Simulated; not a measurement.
# Magnetic state of CuCO3 from several starts, part 2 of 2

Does CuCO3 prefer parallel or opposed moments?

Plane-wave spin-polarised DFT; first run at PBEsol with U = 6 eV on Cu d; each input names its own settings.

So far, largest site moment (μB): step 2 (order 1, typed as ferro +) 0.671; step 3 (start 2: antiferro q=(0,0,1/2) +−) 0.666.

In doubt: couplings from runs with rigid moments are approximate, which bears on exchange couplings and what follows from them.

**4. Order 3, typed as antiferro q=(0,1/2,1/2) +−**

Level of this step: PBEsol with U = 6 eV on Cu d; plane-wave spin-polarised DFT, collinear, PAW, self-consistent single point; PAW set soft_1.

A self-consistent run from these starting moments shows which magnetic state they lead to.

To compare like with like, the orbital state of the lowest run so far is carried over.

This order needs a doubled cell of 10 atoms.

This run holds the same structure in another cell (b 4.641 → 9.283 Å, c 6.183 → 5.222 Å, α 97.7 → 35.9°, β 97.7 → 70.7°).

input.yaml reads:

```yaml
crystal:
  lattice:
    - [3.966388, -2.410504, 0.0]
    - [7.932776, 4.821008, 0.0]
    - [3.483316, 2.410504, 3.053562]
  atoms:
    - { symbol: Cu, position: [0.436546, 0.98722, 0.462106], spin: 1.0 }
    - { symbol: Cu, position: [0.436546, 0.48722, 0.462106], spin: -1.0 }
    - { symbol: C, position: [0.021464, 0.955438, 0.110588] }
    - { symbol: C, position: [0.021464, 0.455438, 0.110588] }
    - { symbol: O, position: [0.70691, 0.597016, 0.977615] }
    - { symbol: O, position: [0.70691, 0.097016, 0.977615] }
    - { symbol: O, position: [0.171647, 0.8646475, 0.977615] }
    - { symbol: O, position: [0.171647, 0.3646475, 0.977615] }
    - { symbol: O, position: [0.153434, 0.883178, 0.387078] }
    - { symbol: O, position: [0.153434, 0.383178, 0.387078] }
magnetization:
  spin_polarized: true
kpoints:
  mp_grid: { grid: [7, 5, 9] }
hamiltonian:
  xc: pbesol
  hubbard:
    occupation_matrices:
      a0_more:
        matrix:
          - [0.9943, -0.0014, 0.0, 0.003, 0.0]
          - [-0.0014, 0.9966, 0.0, 0.0013, 0.0]
          - [0.0, 0.0, 0.9919, 0.0, -0.0004]
          - [0.003, 0.0013, 0.0, 0.9946, 0.0]
          - [0.0, 0.0, -0.0004, 0.0, 0.9975]
      a0_less:
        matrix:
          - [0.9942, -0.0017, 0.0, 0.0035, 0.0]
          - [-0.0017, 0.9969, 0.0, 0.0015, 0.0]
          - [0.0, 0.0, 0.3966, 0.0, -0.1199]
          - [0.0035, 0.0015, 0.0, 0.9948, 0.0]
          - [0.0, 0.0, -0.1199, 0.0, 0.9741]
    sites:
      - { site: 0, l: d, u_eff: 6.0, starting_ns: [{ spin: up, occupation_matrix: a0_more }, { spin: down, occupation_matrix: a0_less }] }
      - { site: 1, l: d, u_eff: 6.0, starting_ns: [{ spin: up, occupation_matrix: a0_less }, { spin: down, occupation_matrix: a0_more }] }
    projectors: ortho-atomic
  pseudopotentials: { kind: paw, paw: { folder: soft_1 }, xc_functional: pbe }
scf:
  occupations: { method: fermi_dirac, width: 0.05 }
  lower_state_search: "off"
checkpoint:
  write: ground.run
  compress: false
  write_wavefunctions: false
  write_every: 100000
```

Run with:

```console
dft run input.yaml --threads 4 --pin off --max-ram 8192MiB --backend cpu --events-out ev --progress --plain --runs-dir out
```

Numbers of over 12 decimals in the logs are rounded to 6 here.

The program printed:

```text
[...]
Crystal: 10 atoms, lattice volume = 116.780 Å³
Basis set: ecut = 420 eV, 2283 PW (Γ)
Bands: 52, of which v1, the nominal top of the filled ones, is band 41 counted from 1 (40 counted from 0)
Symmetry: 1 space group operations
[...]
k-points: 158 of 315 (time reversal used)
[...]
Starting moments: Σ|m| = 2 μB on 2 of 10 sites
[...]
Free energy (F): -17028.136369 eV
[...]
Internal energy: -17028.136332 eV  (E = F + TS)
E sigma→0 (E₀):  -17028.136350 eV
Entropy (-TS):   -0.000036 eV (-0.004 meV/atom)
Fermi energy:    4.612606 eV
[...]
--- Specified on-site occupations, and those of the state reported ---
  electrons in the specified blocks: 18.6630 specified, 18.7028 found
[...]
Occupation matrices written to <dir>
[key lines of the parts left out:]
SCF converged after 18 iterations
Magnetization: 0.0000 μB (41.0000 up, 41.0000 down)
```

Elapsed: 48 s, on 4 threads of Arm Neoverse V2, shared host; peak memory 1.5 GiB.

Site moment by atom:

```
atom  site moment (μB)
 Cu1             0.641
 Cu2            -0.641
  C3             0.000
  C4             0.000
  O5            -0.029
  O6             0.029
  O7            -0.030
  O8             0.030
  O9            -0.001
 O10             0.001
```

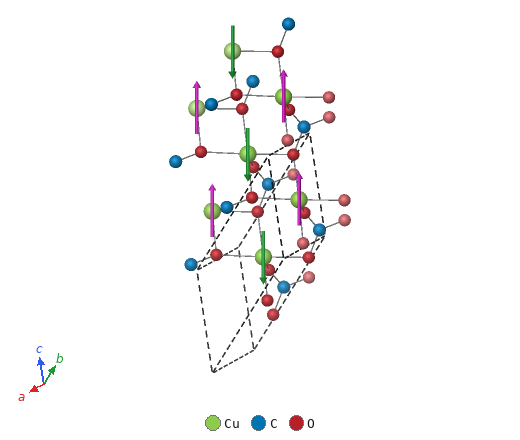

Site moment as arrows, the longest 0.641 μB. Up and down stand for the sign. Arrows give size and sign along the axis of quantisation, drawn up and down the page. The two directions have two colours. 1×1×2 cells are drawn. Some periodic images of atoms are drawn too.

The run ends antiferromagnetic, with moments up to 0.641 μB, 7.47 meV an atom below the first run in free energy.

**5. Run 4 (antiferro q=(1/2,1/2,1/2) +−)**

A self-consistent run from these starting moments shows which magnetic state they lead to.

To compare like with like, the orbital state of the lowest run so far is carried over.

This order needs a doubled cell of 10 atoms.

This run holds the same structure in another cell (a 4.641 → 9.283 Å, b 9.283 → 7.933 Å, α 35.9 → 48.2°, β 70.7 → 35.9°, γ 62.6 → 31.3°).

input.yaml reads:

```yaml
crystal:
  lattice:
    - [7.932776, -4.821008, 0.0]
    - [7.932776, 0.0, 0.0]
    - [3.483316, -2.410504, 3.053562]
  atoms:
    - { symbol: Cu, position: [0.768947, 0.436546, 0.462106], spin: 1.0 }
    - { symbol: Cu, position: [0.268947, 0.436546, 0.462106], spin: -1.0 }
    - { symbol: C, position: [0.944706, 0.021464, 0.110588] }
    - { symbol: C, position: [0.444706, 0.021464, 0.110588] }
    - { symbol: O, position: [0.778824, 0.171647, 0.977615] }
    - { symbol: O, position: [0.278824, 0.171647, 0.977615] }
    - { symbol: O, position: [0.243561, 0.70691, 0.977615] }
    - { symbol: O, position: [0.743561, 0.70691, 0.977615] }
    - { symbol: O, position: [0.806461, 0.153434, 0.387078] }
    - { symbol: O, position: [0.306461, 0.153434, 0.387078] }
magnetization:
  spin_polarized: true
kpoints:
  mp_grid: { grid: [7, 7, 14] }
hamiltonian:
  xc: pbesol
  hubbard:
    occupation_matrices:
      a0_more:
        matrix:
          - [0.9944, -0.0014, 0.0, 0.003, 0.0]
          - [-0.0014, 0.9967, 0.0, 0.0013, 0.0]
          - [0.0, 0.0, 0.9897, 0.0, -0.0007]
          - [0.003, 0.0013, 0.0, 0.9949, 0.0]
          - [0.0, 0.0, -0.0007, 0.0, 0.9976]
      a0_less:
        matrix:
          - [0.9941, -0.0016, -0.0003, 0.0034, -0.0001]
          - [-0.0016, 0.997, -0.0002, 0.0015, -0.0001]
          - [-0.0003, -0.0002, 0.4172, 0.0004, -0.115]
          - [0.0034, 0.0015, 0.0004, 0.9946, 0.0001]
          - [-0.0001, -0.0001, -0.115, 0.0001, 0.9752]
    sites:
      - { site: 0, l: d, u_eff: 6.0, starting_ns: [{ spin: up, occupation_matrix: a0_more }, { spin: down, occupation_matrix: a0_less }] }
      - { site: 1, l: d, u_eff: 6.0, starting_ns: [{ spin: up, occupation_matrix: a0_less }, { spin: down, occupation_matrix: a0_more }] }
    projectors: ortho-atomic
  pseudopotentials: { kind: paw, paw: { folder: soft_1 }, xc_functional: pbe }
scf:
  occupations: { method: fermi_dirac, width: 0.05 }
  lower_state_search: "off"
checkpoint:
  write: ground.run
  compress: false
  write_wavefunctions: false
  write_every: 100000
```

The program printed:

```text
[...]
Free energy (F): -17028.066065 eV
[...]
Internal energy: -17028.065543 eV  (E = F + TS)
E sigma→0 (E₀):  -17028.065804 eV
Entropy (-TS):   -0.000522 eV (-0.052 meV/atom)
Fermi energy:    4.524009 eV
[...]
--- Specified on-site occupations, and those of the state reported ---
  electrons in the specified blocks: 18.7028 specified, 18.6628 found
[...]
Occupation matrices written to <dir>
[key lines of the parts left out:]
SCF converged after 16 iterations
Magnetization: 0.0000 μB (41.0000 up, 41.0000 down)
```

The job ended after 88 s (4 threads; peak memory 2.7 GiB; 5.8 min of CPU time).

The run ends antiferromagnetic, with moments up to 0.667 μB, 0.436 meV an atom below the first run in free energy.

**6. Order 5, typed as antiferro q=(0,1/2,0) +−**

To compare like with like, the orbital state of the lowest run so far is carried over.

The cell is doubled to 10 atoms to hold this order.

This run holds the same structure in another cell (a 9.283 → 4.641 Å, b 7.933 → 9.283 Å, c 5.222 → 3.092 Å, α 48.2 → 97.7°, β 35.9 → 97.7°, γ 31.3 → 62.6°).

input.yaml, the sections that differ from step 5:

```yaml
crystal:
  lattice:
    - [3.966388, -2.410504, 0.0]
    - [7.932776, 4.821008, 0.0]
    - [-0.483072, 0.0, 3.053562]
  atoms:
    - { symbol: Cu, position: [0.436546, 0.218273, 0.462106], spin: 1.0 }
    - { symbol: Cu, position: [0.436546, 0.718273, 0.462106], spin: -1.0 }
    - { symbol: C, position: [0.021464, 0.010732, 0.110588] }
    - { symbol: C, position: [0.021464, 0.510732, 0.110588] }
    - { symbol: O, position: [0.70691, 0.0858235, 0.977615] }
    - { symbol: O, position: [0.70691, 0.5858235, 0.977615] }
    - { symbol: O, position: [0.171647, 0.353455, 0.977615] }
    - { symbol: O, position: [0.171647, 0.853455, 0.977615] }
    - { symbol: O, position: [0.153434, 0.076717, 0.387078] }
    - { symbol: O, position: [0.153434, 0.576717, 0.387078] }
kpoints:
  mp_grid: { grid: [8, 4, 10] }
# magnetization, hamiltonian, scf, checkpoint: as in step 5
```

The program printed:

```text
[...]
Crystal: 10 atoms, lattice volume = 116.780 Å³
Basis set: ecut = 420 eV, 2277 PW (Γ)
Bands: 52, of which v1, the nominal top of the filled ones, is band 41 counted from 1 (40 counted from 0)
Symmetry: 1 space group operations
[...]
k-points: 164 of 320 (time reversal used)
[...]
Starting moments: Σ|m| = 2 μB on 2 of 10 sites
[...]
Free energy (F): -17028.126010 eV
[...]
Internal energy: -17028.125938 eV  (E = F + TS)
E sigma→0 (E₀):  -17028.125974 eV
Entropy (-TS):   -0.000072 eV (-0.007 meV/atom)
Fermi energy:    4.585860 eV
[...]
--- Specified on-site occupations, and those of the state reported ---
  electrons in the specified blocks: 18.7028 specified, 18.6966 found
[...]
Occupation matrices written to <dir>
[key lines of the parts left out:]
SCF converged after 17 iterations
Magnetization: 0.0000 μB (41.0000 up, 41.0000 down)
```

Run time: 46 s. Hardware: 4 threads; peak memory 1.5 GiB.

The run ends antiferromagnetic, with moments up to 0.645 μB, 6.43 meV an atom below the first run in free energy.

**7. Run 6 (antiferro q=(0,0,1/2) +−)**

The same order again, its shells started from the orbital state of the lowest run.

input.yaml, the sections that differ from step 6:

```yaml
crystal:
  lattice:
    - [3.966388, -2.410504, 0.0]
    - [3.966388, 2.410504, 0.0]
    - [-0.966144, 0.0, 6.107124]
  atoms:
    - { symbol: Cu, position: [0.436546, 0.436546, 0.231053], spin: 1.0 }
    - { symbol: Cu, position: [0.436546, 0.436546, 0.731053], spin: -1.0 }
    - { symbol: C, position: [0.021464, 0.021464, 0.055294] }
    - { symbol: C, position: [0.021464, 0.021464, 0.555294] }
    - { symbol: O, position: [0.70691, 0.171647, 0.4888075] }
    - { symbol: O, position: [0.70691, 0.171647, 0.9888075] }
    - { symbol: O, position: [0.171647, 0.70691, 0.4888075] }
    - { symbol: O, position: [0.171647, 0.70691, 0.9888075] }
    - { symbol: O, position: [0.153434, 0.153434, 0.193539] }
    - { symbol: O, position: [0.153434, 0.153434, 0.693539] }
kpoints:
  mp_grid: { grid: [8, 8, 5] }
# magnetization, hamiltonian, scf, checkpoint: as in step 6
```

The program printed:

```text
[...]
Crystal: 10 atoms, lattice volume = 116.780 Å³
Basis set: ecut = 420 eV, 2261 PW (Γ)
Bands: 52, of which v1, the nominal top of the filled ones, is band 41 counted from 1 (40 counted from 0)
Symmetry: 1 space group operations
k-points: 162 of 320 (time reversal used)
[...]
Starting moments: Σ|m| = 2 μB on 2 of 10 sites
[...]
Free energy (F): -17028.065600 eV
[...]
Internal energy: -17028.065113 eV  (E = F + TS)
E sigma→0 (E₀):  -17028.065356 eV
Entropy (-TS):   -0.000488 eV (-0.049 meV/atom)
Fermi energy:    4.515582 eV
[...]
--- Specified on-site occupations, and those of the state reported ---
  electrons in the specified blocks: 18.7028 specified, 18.6629 found
[...]
Occupation matrices written to <dir>
[key lines of the parts left out:]
SCF converged after 18 iterations
Magnetization: -0.0000 μB (41.0000 up, 41.0000 down)
```

Run time: 99 s. Hardware: 4 threads; peak memory 1.7 GiB; 6.5 min of CPU time.

The run ends antiferromagnetic, with moments up to 0.666 μB, 0.389 meV an atom below the first run in free energy.

It ends on the same state as the earlier run of this order.

**8. Run 7 (ferro +)**

An open shell under U can end in several orbital states, so this order is run again from the occupation matrices of the lowest run so far.

input.yaml reads:

```yaml
crystal:
  lattice:
    - [3.966388, -2.410504, 0.0]
    - [3.966388, 2.410504, 0.0]
    - [-0.483072, 0.0, 3.053562]
  atoms:
    - { symbol: Cu, position: [0.436546, 0.436546, 0.462106], spin: 1.0 }
    - { symbol: C, position: [0.021464, 0.021464, 0.110588] }
    - { symbol: O, position: [0.70691, 0.171647, 0.977615] }
    - { symbol: O, position: [0.171647, 0.70691, 0.977615] }
    - { symbol: O, position: [0.153434, 0.153434, 0.387078] }
magnetization:
  spin_polarized: true
kpoints:
  mp_grid: { grid: [8, 8, 10] }
hamiltonian:
  xc: pbesol
  hubbard:
    occupation_matrices:
      a0_more:
        matrix:
          - [0.9944, -0.0014, 0.0, 0.003, 0.0]
          - [-0.0014, 0.9967, 0.0, 0.0013, 0.0]
          - [0.0, 0.0, 0.9897, 0.0, -0.0007]
          - [0.003, 0.0013, 0.0, 0.9949, 0.0]
          - [0.0, 0.0, -0.0007, 0.0, 0.9976]
      a0_less:
        matrix:
          - [0.9941, -0.0016, -0.0003, 0.0034, -0.0001]
          - [-0.0016, 0.997, -0.0002, 0.0015, -0.0001]
          - [-0.0003, -0.0002, 0.4172, 0.0004, -0.115]
          - [0.0034, 0.0015, 0.0004, 0.9946, 0.0001]
          - [-0.0001, -0.0001, -0.115, 0.0001, 0.9752]
    sites:
      - { site: 0, l: d, u_eff: 6.0, starting_ns: [{ spin: up, occupation_matrix: a0_more }, { spin: down, occupation_matrix: a0_less }] }
    projectors: ortho-atomic
  pseudopotentials: { kind: paw, paw: { folder: soft_1 }, xc_functional: pbe }
scf:
  occupations: { method: fermi_dirac, width: 0.05 }
  lower_state_search: "off"
checkpoint:
  write: ground.run
  compress: false
  write_wavefunctions: false
  write_every: 100000
```

The program printed:

```text
[...]
Crystal: 5 atoms, lattice volume = 58.390 Å³
Basis set: ecut = 420 eV, 1133 PW (Γ)
Bands: 26, of which v1, the nominal top of the filled ones, is band 21 counted from 1 (20 counted from 0)
Symmetry: 1 space group operations
k-points: 324 of 640 (time reversal used)
[...]
Starting moments: Σ|m| = 1 μB on 1 of 5 sites
[...]
Free energy (F): -8514.030853 eV
[...]
Internal energy: -8514.030398 eV  (E = F + TS)
E sigma→0 (E₀):  -8514.030626 eV
Entropy (-TS):   -0.000455 eV (-0.091 meV/atom)
Fermi energy:    4.493569 eV
[...]
--- Specified on-site occupations, and those of the state reported ---
  electrons in the specified blocks: 9.3514 specified, 9.3299 found
[...]
Occupation matrices written to <dir>
[key lines of the parts left out:]
SCF converged after 17 iterations
Magnetization: 0.9992 μB (20.9996 up, 20.0004 down)
```

Wall time 46 s (4 threads); peak memory 1.2 GiB.

The run ends ferromagnetic, with moments up to 0.671 μB.

It ends on the same state as the earlier run of this order.

**9. Energies of the orders**

Lowest of the starts tried; no proof of the ground state. Ranking, by row:

```
                 typed order        final state  order kept  energy over the lowest (meV an atom)  energy (meV a magnetic atom)  largest moment (μB)  net moment (μB a cell)  atoms
  antiferro q=(0,1/2,1/2) +-  antiferromagnetic         yes                                     0                             0                0.641                       0     10
    antiferro q=(0,1/2,0) +-  antiferromagnetic         yes                                 1.036                         5.179                0.645                       0     10
antiferro q=(1/2,1/2,1/2) +-  antiferromagnetic         yes                                  7.03                         35.15                0.667                       0     10
    antiferro q=(0,0,1/2) +-  antiferromagnetic         yes                                 7.077                         35.38                0.666                       0     10
                     ferro +      ferromagnetic         yes                                 7.466                         37.33                0.671                   0.999      5
```

**10. Against a Heisenberg model**

Couplings from a run on the lowest state (rigid moments), the nearest shells, then any above a tenth of the largest J:

```
 pair  distance (Å)  mean J (meV)  range within the shell (meV)
Cu–Cu          3.09         -2.01                             0
Cu–Cu          4.64        0.0341                             0
Cu–Cu          4.82         -6.98                             0
Cu–Cu          5.22        0.0522                             0
Cu–Cu          5.73         0.198                             0
Cu–Cu          5.91       0.00367                             0
Cu–Cu          6.18        0.0135                             0
Cu–Cu          7.22      -0.00294                             0
```

With E = −Σ J e·e over ordered pairs, summed pair by pair out to 11.82 Å, the orders cost (meV a magnetic atom):

```
                 typed order  self-consistent  from the couplings
  antiferro q=(0,1/2,1/2) +-              0.0                 0.0
    antiferro q=(0,1/2,0) +-              5.2                 9.9
antiferro q=(1/2,1/2,1/2) +-             35.2                29.4
    antiferro q=(0,0,1/2) +-             35.4                29.6
                     ferro +             37.3                36.0
```

**11. What came out**

```json
{"lowest state found": "antiferromagnetic (typed antiferro q=(0,1/2,1/2) +−)", "largest site moment in that state": "0.641 μB", "net moment a cell in that state": "0 μB", "next state": "antiferromagnetic, 5.18 meV a magnetic atom higher"}
```

Of the runs that finished, the antiferromagnetic state from the start «antiferro q=(0,1/2,1/2) +−» lies lowest, with moments up to 0.641 μB, 5.2 meV a magnetic atom below the next, another antiferromagnetic state. The moments on Cu change by no more than 5 % between the orders, so they keep their size. The couplings rank the orders as the self-consistent runs do; the largest miss is 5.76 meV, on an order at 35.4 meV.

To bear in mind: The k meshes of the cells are not all equivalent, which blurs small differences. Only 5 distinct collinear end states were compared; further patterns, canted and longer-period orders are not in the ranking. The cell is a computed entry of a database, at its computed volume; whether it is the phase that this substance takes at low temperature was not checked, so the results belong to this structure alone. The program's own search for lower states was off in the run that this rests on.

[Logs and program files are shortened in this print: banners, set-up blocks, solver, clock and traceback lines can be left out without a mark of their own.]

[Logs are printed without paths, hosts, clocks, repeated set-up lines and the standing remarks that a program may print on its own settings, such as how far it seeks lower states.]

[Hosts, paths, dates, database ids (printed as entryN), source tags and the programs' standing remarks are cut or masked in the printed files.]

[Where a cell is said to come from a database of computed structures, the database is the Materials Project.]
